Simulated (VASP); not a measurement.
# BaRu₂As₂: crystal structure

BaRu₂As₂ in the tetragonal space group I4/mmm; a = 4.150 Å and c = 12.121 Å. This is the relaxed structure, by PBEsol in VASP.

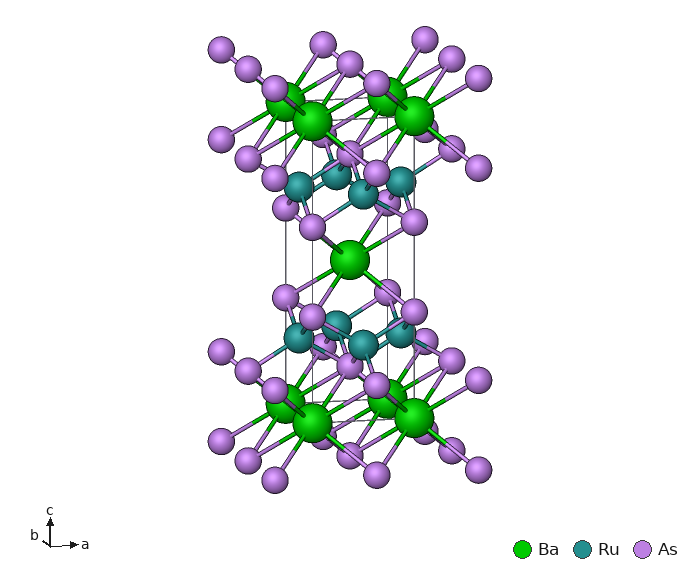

Thin lines mark the conventional cell. Atoms beyond the cell are drawn where they complete the neighbours of those inside.

Around each Ba lie eight As, at the corners of a cube, 3.44 Å away. Each Ru has four As neighbours, 2.41 Å away, at the corners of a distorted tetrahedron. The BaAs₈ cubes share faces and edges with one another. The RuAs₄ tetrahedra share edges and corners with one another. Each As is bound to four Ba and four Ru. Taken together, the bonds run through the whole crystal in three dimensions.

With 2 formula units in a cell of 208.7 Å³ the density is 7.78 g/cm³.

The run (VASP, cell relaxation, PBEsol, BaAs2Ru2, 5 atoms, k-mesh 10×10×10, cutoff 600 eV) took 9.2 min on 8 MPI ranks of AMD EPYC 9R45 (Zen 5), shared host.
